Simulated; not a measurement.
# How the field shapes the ²⁷Al line of AlO(OH)

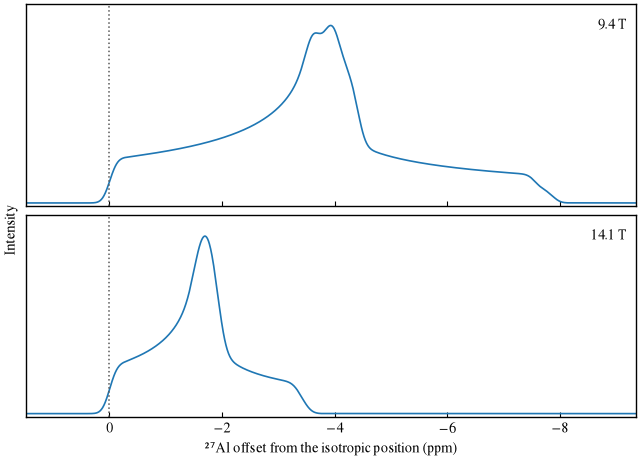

AlO(OH), orthorhombic, space group Pnnm (No. 58). The field gradients at the nuclei come from a PBEsol calculation by the program. ²⁷Al has spin 5/2. Drawn is its central transition under fast spinning, to second order in the quadrupolar coupling, with 0.25 ppm of broadening; dotted lines mark the isotropic shift.

```
site               neighbours  atoms in the computed cell  C_Q (MHz)     η
  Al  six O at 1.93 to 1.96 Å                           2       2.24  0.91
```

One site gives one such line: its steps and horns come from crystallites in all orientations, not from several sites. The second-order effect pulls the line to the right of its isotropic position, the centre of gravity of Al by 3.5 ppm at 9.4 T and by 1.6 ppm at 14.1 T. In ppm it falls with the square of the field, so the line also narrows by the same factor, 2.2. NMR of AlO(OH) has been measured on another structure (Cmc2₁).

Measured cost: 0.52 s on 4 threads of Intel Xeon Platinum 8559C (Emerald Rapids), shared host (SCF and fields at the nuclei, PBEsol, AlHO2, 8 atoms, k-mesh 4×4×6, cutoff 420 eV).
